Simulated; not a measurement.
## WS$_{2}$: single-point calculation

- system: WS$_{2}$ (R3m, 9 atoms in the cell)
- method: DFT PBEsol, scalar-relativistic, plane waves, PAW, no spin polarisation

The structure derives from a Materials Project entry. It belongs to a series of runs on one base structure; here: band edges sought over the zone.

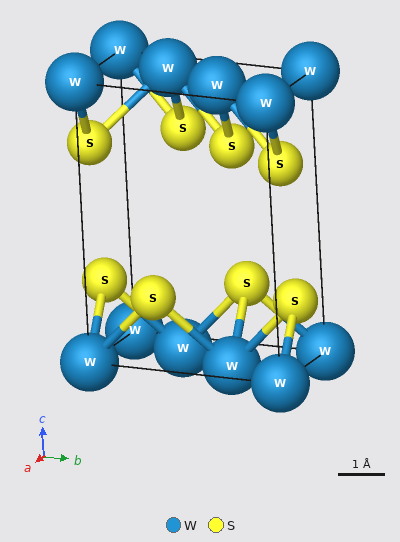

The structure as given in the input (ball-and-stick view of the cell of the calculation, seen slightly off an axis). Near neighbours in the crystal (not all of them lie inside the picture): W has 6 S at 2.40 Å; S has 3 W at 2.40 Å.

The input
```yaml
crystal:
  lattice:
    - [0.0, -5.4512464237, 0.0]
    - [4.7209178852, -2.7256232119, 0.0]
    - [0.0, -1.8170821412, 6.3849829422]
  atoms:
    - { symbol: W, position: [0.6659949041, 0.6666666667, 0.0020152877] }
    - { symbol: W, position: [0.3326615708, 0.3333333333, 0.0020152877] }
    - { symbol: W, position: [0.9993282374, 1.0, 0.0020152877] }
    - { symbol: S, position: [0.2508537503, 0.6666666667, 0.247438749] }
    - { symbol: S, position: [0.917520417, 0.3333333333, 0.247438749] }
    - { symbol: S, position: [0.5841870837, 1.0, 0.247438749] }
    - { symbol: S, position: [0.4144513456, 0.6666666667, 0.7566459633] }
    - { symbol: S, position: [0.0811180122, 0.3333333333, 0.7566459633] }
    - { symbol: S, position: [0.7477846789, 0.0, 0.7566459633] }
basis:
  ecutwfc: 420
kpoints:
  mp_grid: { grid: [6, 6, 4] }
  band_path: { path: [VBM, CBM], npoints: 2 }
hamiltonian:
  xc: pbesol
scf:
  occupations: { method: gaussian, width: 0.02 }
output:
  forces: true
  stress: true
  eigenvalues: true
checkpoint:
  read: start.run
  write: ck
  compress: false
  write_wavefunctions: false
  write_every: 100000
```

Launched with:
```bash
dft run input.yaml --threads 2 --pin off --max-ram 5120MiB --backend cpu --events-out ev --progress --plain --runs-dir out
```

The program's output
```
Engine: dft, x86_64-unknown-linux-gnu
Pseudopotentials: kind: paw
Pseudopotential: W, paw, valence charge 14, recommended cutoff 420 eV (normal), W.paw
Pseudopotential: S, paw, valence charge 6, recommended cutoff 420 eV (normal), S.paw
Functional definition: PBEsol
  exchange = pbesol_x
  correlation = pbesol_c
Crystal: 9 atoms, lattice volume = 164.317 Å³
Basis set: ecut = 420 eV, 3181 PW (Γ), exchange–correlation on 80×80×90 points (8 copies of the dense FFT grid, shifted against one another)
Bands: 48, of which v1, the nominal top of the filled ones, is band 39 counted from 1 (38 counted from 0)
Symmetry: 6 space group operations
Space group: R3m (ITA 160), of the structure as read, at distance tolerance 5.5e-5 Å
k-points: 47 of 144 (time reversal used)
Non-local potential: W, projectors of the file, l = 0: 3, l = 1: 2, l = 2: 2, l = 3: 1
Non-local potential: S, projectors of the file, l = 0: 2, l = 1: 2, l = 2: 2
PAW form: soft (Blöchl's): semilocal exchange-correlation on the pseudo side does not see the compensation charge
PAW frozen core: W, regenerated for the run's functional, and the local potential with it (the file was generated under x = pbe(κ = 0.804, μ = 0.2195149727645171), c = pbe(β = 0.06672455060314922))
PAW frozen core: S, regenerated for the run's functional, and the local potential with it (the file was generated under x = pbe(κ = 0.804, μ = 0.2195149727645171), c = pbe(β = 0.06672455060314922))
PAW one-centre angular grid: W, 590 points (default); XC on 64 Gauss nodes
PAW one-centre angular grid: S, 110 points (default); XC on 64 Gauss nodes
Initial density: read from a saved state, or passed on in memory by an earlier SCF of this step, an earlier step, the calling program or the single point that the run made first
Initial wavefunctions: pseudopotential atomic-orbital guess
Functional: x = pbesol(κ = 0.804, μ = 0.12345679012345678), c = pbesol(β = 0.046)
iter 1 solved again at ethr=2.50e-7 eV; its pass at ethr=3.10e-3 eV (dr2=1.95e-4 eV) is discarded
SCF iter   1: F=—  HF=-36087.229043 eV  |F-HF|=—  |Δ(HF+E_count)|=         —  Δρ=1.18e-6  dr2=5.08e-9  ethr=2.50e-7  ⟨swp⟩=3.7  Hψ=15776  notcnv=0
eigensolver tolerance schedule: the retry pair's looser diagonalisation over-reported the residual by 38358.55 of it (diagonalisation noise at an unbounded share of the residual, at the tolerance the schedule requests for it); recorded, not acted on — ethr = c·dr2/N_el stays at c = 1.0e-1
preconditioner: auto → Resta (q_TF=auto, 2.410 Å⁻¹)  ε∞=7.3  [insulator: Δε(μ)=1.159 eV  Ē_g=8.452 eV  σ=0.020 eV  W_gap=1.00  n_scr=42 (ndim 8)  ℏωp=21.3 eV  f_vac=0.024  D(μ)=0.00/eV (n_scr^D=0)  ε∞_Penn≈7.3]
SCF iter   2: F=—  HF=-36087.229177 eV  |F-HF|=—  |Δ(HF+E_count)|=   1.34e-4  Δρ=4.28e-7  dr2=6.70e-10  ethr=6.52e-12  ⟨swp⟩=8.6  Hψ=11086  notcnv=0
SCF iter   3: F=-36087.229177 eV  HF=-36087.229177 eV  |F-HF|=6.55e-11  |Δ(HF+E_count)|=  8.00e-11  Δρ=2.40e-7  dr2=1.29e-10  ethr=1.00e-12  ⟨swp⟩=1.0  Hψ=4740  notcnv=0
SCF 1 converged in 3 iterations: F = -36087.229177 eV  dr2 = 1.29e-10
  greatest PAW one-centre occupation: 1.000 electrons in one spin orbital (limit 2), on the W atom at site 2 (counted from 0), in its partial waves of l = 0
NSCF: frozen V_eff on 68 k-points
NSCF: frozen V_eff on 68 k-points
NSCF: frozen V_eff on 68 k-points
NSCF: frozen V_eff on 68 k-points
NSCF: frozen V_eff on 68 k-points
NSCF: frozen V_eff on 1 k-points
NSCF: frozen V_eff on 26 k-points
NSCF: frozen V_eff on 16 k-points
NSCF: frozen V_eff on 30 k-points
NSCF: frozen V_eff on 16 k-points
NSCF: frozen V_eff on 25 k-points
NSCF: frozen V_eff on 15 k-points
NSCF: frozen V_eff on 19 k-points
NSCF: frozen V_eff on 8 k-points
NSCF: frozen V_eff on 3 k-points
SCF converged after 3 iterations
Free energy (F): -36087.229177 eV
Harris-Foulkes:  -36087.229177 eV  (|F-HF|=6.55e-11)
Internal energy: -36087.229177 eV  (E = F + TS)
E sigma→0 (E₀):  -36087.229177 eV
Fermi energy:    11.592629 eV
--- Per-component energies (eV) ---
  E_band       = -604.248517
  E_kinetic    = 2000.883205
  E_local      = -5743.521261  (includes V_loc(G=0)·N_el)
  E_nonlocal   = 181.007568
  E_hartree    = 2307.419290
  E_xc         = -1376.281367
  E_vxc        = -1245.188909  (∫ρ·V_xc dr)
  E_paw        = -28813.592502  (= ΣΔE_a)
  E_vpaw       = -412.267101  (= ΣTr[D̂ρ^β])
  E_aug_tail   = -0.000200  (compensation charges beyond the density's cutoff)
  E_ewald      = -4644.180984
  E_core_change = 1.037072  (= ΣΔE_core)
  E_smearing   = -0.000000  (= −TS)
  E_closure    = 0.000000  (closes the sum)
  Σ components = -36087.229177   (vs F -36087.229177, Δ=0.00e0)
--- Forces (eV/Å), atoms counted from 1 ---
  atom   1  W      0.00000000     0.00006890    -0.00003388
  atom   2  W      0.00000000     0.00006890    -0.00003388
  atom   3  W      0.00000000     0.00006890    -0.00003388
  atom   4  S     -0.00000000    -0.00006057     0.00041582
  atom   5  S     -0.00000000    -0.00006057     0.00041582
  atom   6  S     -0.00000000    -0.00006057     0.00041582
  atom   7  S     -0.00000000    -0.00000844    -0.00038078
  atom   8  S     -0.00000000    -0.00000844    -0.00038078
  atom   9  S     -0.00000000    -0.00000844    -0.00038078
  max |Σ_I F_I| component: 3.48e-6 eV/Å
--- Stress (GPa, compression-positive) ---
       -0.001512      -0.000000       0.000000
       -0.000000      -0.001567       0.000224
        0.000000       0.000224      -0.017050
  P = ⅓ Tr σ = -0.0067 GPa (-0.067 kbar)
--- Band table (eV; the first three rows and the last of 47) ---
  k-point 0: bands = ["-63.3516", "-63.3291", "-63.3291", "-27.7522", "-27.7522", "-27.7144", "-27.7144", "-27.6662", "-27.5861", "-27.5861", "-27.4688", "-27.4688", "-4.4812", "-2.5718", "-1.8029", "-1.8029", "-1.7374", "-1.7374", "3.5882", "4.5548", "4.5548", "5.0052", "5.0052", "5.8688", "5.8688", "6.5528", "6.5528", "7.1765", "7.1765", "7.6381", "7.6382", "8.0801", "8.0801", "8.9064", "8.9064", "9.3361", "9.8977", "10.4894", "10.4894", "12.4208", "12.4208", "13.4385", "13.4385", "13.6941", "13.6941", "13.7011", "13.7011", "14.6247"]
  k-point 1: bands = ["-63.3516", "-63.3291", "-63.3291", "-27.7522", "-27.7522", "-27.7144", "-27.7144", "-27.6663", "-27.5861", "-27.5861", "-27.4688", "-27.4688", "-4.4139", "-2.7121", "-1.8029", "-1.8029", "-1.7374", "-1.7374", "3.9336", "4.5547", "4.5547", "5.0056", "5.0056", "5.8674", "5.8674", "6.5557", "6.5557", "7.1742", "7.1742", "7.6335", "7.6335", "8.0807", "8.0807", "8.2110", "8.9163", "8.9163", "10.4897", "10.4897", "10.6777", "12.4208", "12.4208", "13.4642", "13.4642", "13.6537", "13.6537", "13.6957", "13.6957", "14.6372"]
  k-point 2: bands = ["-63.3516", "-63.3291", "-63.3291", "-27.7522", "-27.7522", "-27.7144", "-27.7144", "-27.6663", "-27.5861", "-27.5861", "-27.4688", "-27.4688", "-4.3365", "-2.8586", "-1.8029", "-1.8029", "-1.7374", "-1.7374", "4.3610", "4.5546", "4.5546", "5.0060", "5.0060", "5.8659", "5.8659", "6.5586", "6.5586", "7.1718", "7.1718", "7.4407", "7.6289", "7.6289", "8.0813", "8.0813", "8.9262", "8.9262", "10.4899", "10.4899", "11.0131", "12.4208", "12.4208", "13.4984", "13.4984", "13.6054", "13.6054", "13.6904", "13.6904", "14.6497"]
  k-point 46: bands = ["-63.3413", "-63.3358", "-63.3328", "-27.8200", "-27.7536", "-27.6637", "-27.6297", "-27.6098", "-27.5992", "-27.5590", "-27.5579", "-27.5182", "-3.3397", "-2.7907", "-2.4350", "-2.3605", "-2.0441", "-1.9383", "4.0803", "4.5917", "5.1345", "5.3722", "5.8195", "5.9094", "5.9620", "5.9787", "6.3418", "7.1073", "7.1422", "7.5769", "8.2575", "8.4497", "8.4734", "8.6955", "8.8045", "8.8926", "9.5645", "9.5725", "9.6506", "12.4704", "12.9343", "13.1406", "13.3499", "13.4831", "13.6024", "13.6081", "14.2201", "14.6657"]
```

Results in brief

```json
{"quantity": "outcome", "value": "converged"}
{"quantity": "space group (tolerance 0.01 Å)", "value": "R3m (160)"}
{"quantity": "electrons treated", "value": "78"}
{"quantity": "free energy", "value": "−36087.2292 eV"}
{"quantity": "Fermi energy", "value": "11.593 eV"}
{"quantity": "gap on the k-point mesh", "value": "1.16 eV"}
{"quantity": "gap on the band path", "value": "1.15 eV"}
{"quantity": "pressure", "value": "−0.01 GPa"}
{"quantity": "largest force (length of the vector)", "value": "under 0.001 eV/Å"}
{"quantity": "hardware", "value": "2 threads of Intel Xeon (Sapphire Rapids), 192 GiB of memory available, shared host"}
{"quantity": "wall time", "value": "70 s (CPU time 2.3 min)"}
{"quantity": "peak memory", "value": "0.61 GiB"}
```

Notes

Spin–orbit coupling is left out, which matters for W.
